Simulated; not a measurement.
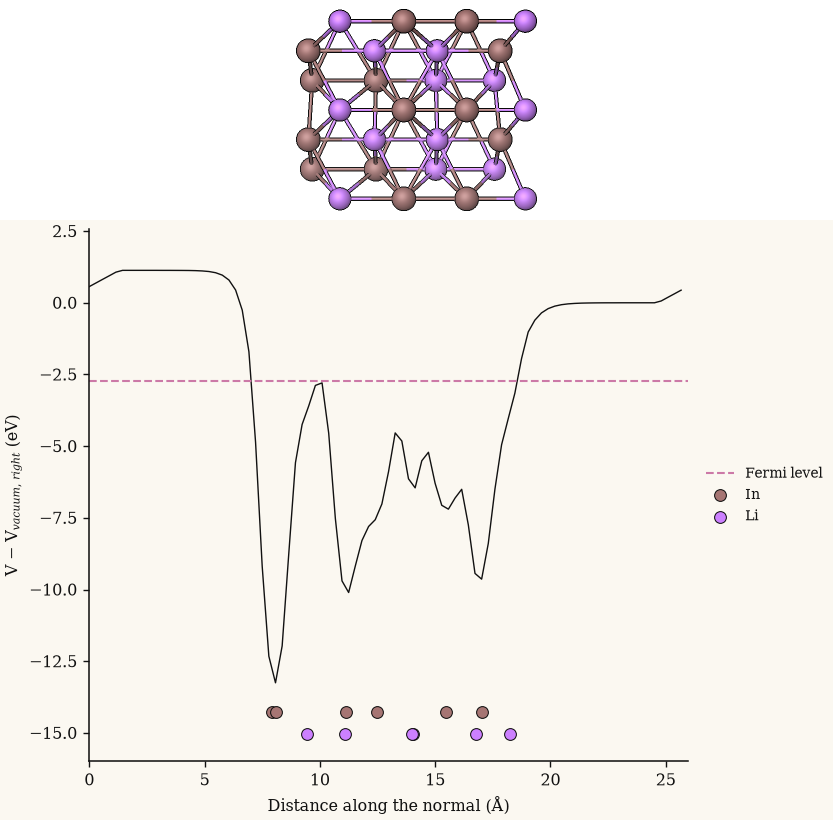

Plane-averaged electrostatic potential energy of an electron across the slab; circles at the bottom mark the heights of the atoms (positions after relaxation). The structure is drawn too.

System: a (111) slab cut from LiIn (Fd-3m), ended by Li above and In below, 12 atoms in the cell. Starting structure of the relaxation:

```cif
data_structure
_symmetry_space_group_name_H-M 'P 1'
_symmetry_Int_Tables_number 1
_cell_length_a 4.8783
_cell_length_b 4.8783
_cell_length_c 25.9536
_cell_angle_alpha 90.000
_cell_angle_beta 90.000
_cell_angle_gamma 120.000
_cell_volume 534.90
loop_
_atom_site_label
_atom_site_type_symbol
_atom_site_fract_x
_atom_site_fract_y
_atom_site_fract_z
_atom_site_occupancy
In1 In 0.66667 0.33333 0.28898 1
In2 In 0.33333 0.66667 0.32734 1
Li1 Li 0.00000 0.00000 0.36571 1
Li2 Li 0.66667 0.33333 0.40408 1
In3 In 0.33333 0.66667 0.44245 1
In4 In 0.00000 0.00000 0.48082 1
Li3 Li 0.66667 0.33333 0.51918 1
Li4 Li 0.33333 0.66667 0.55755 1
In5 In 0.00000 0.00000 0.59592 1
In6 In 0.66667 0.33333 0.63429 1
Li5 Li 0.33333 0.66667 0.67266 1
Li6 Li 0.00000 0.00000 0.71102 1
```

DFT PBE, scalar-relativistic, plane waves, PAW, no spin polarisation, 9×9×1 k mesh, 420 eV cutoff.

Question: What is the work function?

Answer: The work function is 2.74 eV at the right face and 3.87 eV at the left.

Question: Do the two faces differ, and what does that say about the slab's dipole?

Answer: The vacuum level is 1.13 eV higher at the left than at the right, so the slab carries a dipole along its normal; the ramp in the vacuum, at or near the edge of the plot, is the dipole correction that keeps each side flat.

Question: How thick are slab and vacuum?

Answer: The outermost atoms are 10.3 Å apart, which leaves 15.6 Å of vacuum in a cell 26.0 Å high.

The PBE relaxation behind this (12 atoms in its input) took 5.9 min of wall time on one thread (processor not recorded). The program was a development build.
